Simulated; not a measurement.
# HfB (Fm-3m): cost and accuracy of phonon frequencies, part 3 of 3

Which level is worth its cost for the vibrations of HfB (Fm-3m)?

DFT PBEsol, scalar-relativistic, plane waves, PAW (the session's first sound run).

So far. Step 14 (Relaxation at the next level, cutoff 420 eV, level …): The volume is 14.39 Å³/atom, +4.9 % against the base level. Step 15 (Phonons at this level, cutoff 420 eV, level RPBE, PAW): The highest optical mode at the zone centre (no LO-TO term) is 442.8 cm⁻¹, -26.8 cm⁻¹ against the base run, at a volume +4.9 % from the base. Acoustic zeros apart, the lowest mode solved is real, 119 cm⁻¹.

## 16. Side by side

Times are for 4 threads of Intel Xeon 6975P-C (Granite Rapids), shared host. The runs compared:

```csv
no.,level,highest optical mode at the zone centre (no LO-TO term) (cm⁻¹),volume per atom (Å³),time,memory (GiB)
1,"PBEsol, PAW",469.6,13.71,36 s,1.8
2,"LDA, PAW",474.6,13.38,35 s,1.7
3,"PBE, PAW",451.0,14.12,36 s,1.8
4,"PBE+D4, PAW",465.8,13.82,35 s,1.8
5,"PBE, NC",451.0,14.12,1.9 min,4.6
6,"RPBE, PAW",442.8,14.39,36 s,1.8
```

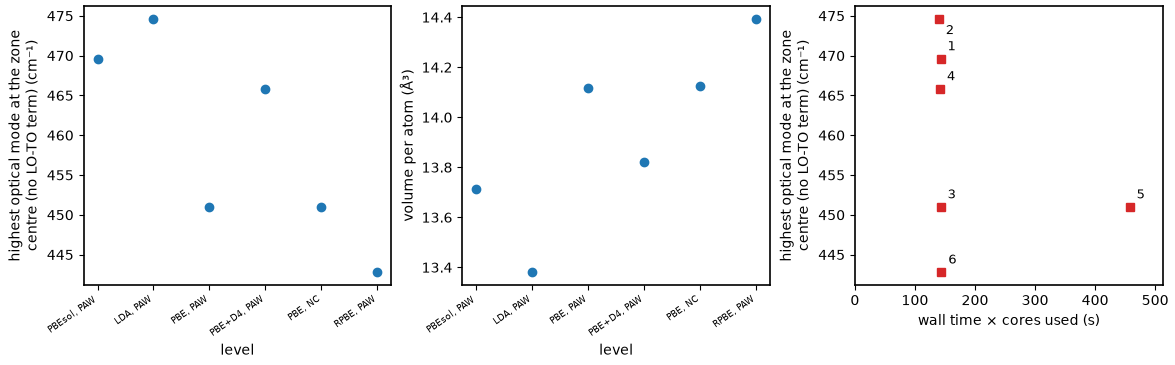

The series as plots; the last panel sets the first result against cost, with the runs numbered as in the table.

The runs together. Phonon density of states against wavenumber; read off at these points; values in 1/cm⁻¹/cell:

```
wavenumber (cm⁻¹)  PBEsol, PAW  LDA, PAW  PBE, PAW  PBE+D4, PAW  PBE, NC  RPBE, PAW
             50.0      0.00194   0.00183   0.00208      0.00189  0.00209    0.00221
            100.0       0.0124    0.0115    0.0139       0.0120   0.0140     0.0153
            142.5       0.0768    0.0644     0.120       0.0762    0.119     0.0664
            150.0       0.0863    0.0955    0.0385       0.0855   0.0377     0.0251
            200.0            0         0         0            0        0          0
            250.0            0         0         0            0        0          0
            300.0            0         0         0            0        0          0
            350.0            0         0         0            0        0          0
            400.0            0         0         0            0        0          0
            450.0            0         0    0.0565            0   0.0605     0.0755
            467.5        0.114   0.00913    0.0428        0.101   0.0418     0.0318
            472.5       0.0901     0.119    0.0341       0.0827   0.0340     0.0308
            500.0       0.0364    0.0396    0.0248       0.0340   0.0235     0.0184
            550.0      0.00597   0.00735   0.00335      0.00646  0.00332     6.4e-4
```

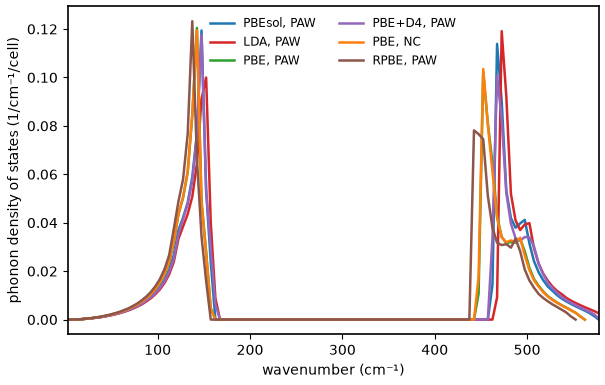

Phonon density of states against wavenumber.

The runs together, line C_V. The C_V by temperature; values in J/mol-atom/K:

```
temperature (K)  PBEsol, PAW  LDA, PAW  PBE, PAW  PBE+D4, PAW  PBE, NC  RPBE, PAW
              0            0         0         0            0        0          0
             50         4.44      4.30      4.66         4.39     4.67       4.82
            100         9.88      9.76      10.1         9.85     10.1       10.3
            150         13.5      13.4      13.8         13.5     13.8       13.9
            200         16.4      16.3      16.7         16.4     16.7       16.9
            250         18.6      18.5      18.8         18.5     18.8       19.0
            300         20.1      20.0      20.3         20.1     20.3       20.4
            350         21.1      21.1      21.3         21.1     21.3       21.4
            400         21.9      21.9      22.1         21.9     22.1       22.1
            450         22.5      22.4      22.6         22.5     22.6       22.7
            500         22.9      22.9      23.0         22.9     23.0       23.1
            550         23.2      23.2      23.3         23.2     23.3       23.4
            600         23.5      23.5      23.6         23.5     23.6       23.6
            650         23.7      23.7      23.8         23.7     23.8       23.8
            700         23.9      23.8      23.9         23.9     23.9       23.9
            750         24.0      24.0      24.0         24.0     24.0       24.1
            800         24.1      24.1      24.1         24.1     24.1       24.2
            850         24.2      24.2      24.2         24.2     24.2       24.3
            900         24.3      24.3      24.3         24.3     24.3       24.3
            950         24.3      24.3      24.4         24.3     24.4       24.4
           1000         24.4      24.4      24.4         24.4     24.4       24.4
```

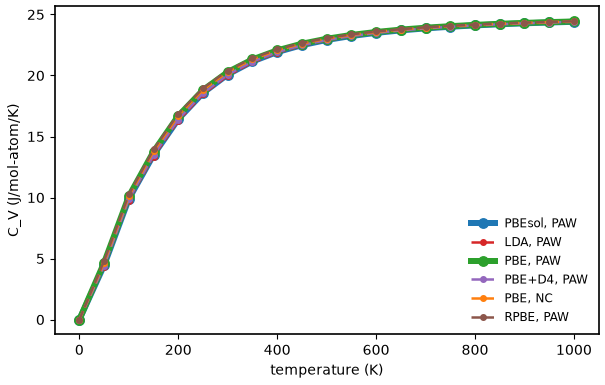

C_V against temperature.

## 17. The ladder

All rungs together, with their cost.

Cost is the CPU time of the rung's last relaxation and its phonon run. Ladder, by row:

```csv
level,volume (Å³/atom),gap on mesh (eV),highest optical mode at Γ (cm⁻¹),"lowest solved mode, acoustic zeros apart (cm⁻¹)",highest frequency (cm⁻¹),zero-point energy (eV/cell),mean ε∞,core-minutes
"PBEsol, PAW",13.71,0,469.6,120.7,575.9,0.1155,–,2.3
"LDA, PAW",13.38,0,474.6,121.6,586.7,0.117,–,2.4
"PBE, PAW",14.12,0,451,119.9,560.2,0.1124,–,2.5
"PBE+D4, PAW",13.82,0,465.8,122.1,578.4,0.1158,–,2.4
"PBE, NC",14.12,0,451,119.8,560.3,0.1123,–,8.2
"RPBE, PAW",14.39,0,442.8,118.8,549.9,0.1105,–,2.5
```

## 18. Results

| Item | Value |
| --- | --- |
| highest optical mode at the zone centre (no LO-TO term), PBEsol, PAW | 470 cm⁻¹ |
| highest optical mode at the zone centre (no LO-TO term), LDA, PAW | 475 cm⁻¹ |
| highest optical mode at the zone centre (no LO-TO term), PBE, PAW | 451 cm⁻¹ |
| highest optical mode at the zone centre (no LO-TO term), PBE+D4, PAW | 466 cm⁻¹ |
| highest optical mode at the zone centre (no LO-TO term), PBE, NC | 451 cm⁻¹ |
| highest optical mode at the zone centre (no LO-TO term), RPBE, PAW | 443 cm⁻¹ |

In words: Across the rungs the highest optical mode at the zone centre (no LO-TO term) spans 443 cm⁻¹ (RPBE, PAW) to 475 cm⁻¹ (LDA, PAW), a spread of 6.8 % of the base value, while the cell spans 13.38 (LDA, PAW) to 14.39 Å³/atom (RPBE, PAW). Rung by rung, a larger cell goes with a softer mode, which suggests that volume drives much of the spread. The phonon runs cost from 2.2 min (LDA, PAW) to 7.4 min (PBE, NC) of CPU time. With no gap, or one that is small against the smearing, the frequencies hang on the k mesh and the smearing, most of all near Kohn anomalies. The phonon runs are without spin polarisation, although the cell has an odd electron count. Spin-orbit coupling is left out, which can matter for the heavy elements here. In the phonons the program treats the change of the C6 weights of the dispersion term with coordination only in part. These are harmonic frequencies at zero temperature: anharmonic shifts, linewidths and thermal expansion are left out.

[Logs are printed without paths, hosts, clocks, repeated set-up lines and the standing remarks that a program may print on its own settings, such as how far it seeks lower states.]

[Hosts, paths, dates, database ids (printed as entryN), source tags and the programs' standing remarks are cut or masked in the printed files.]
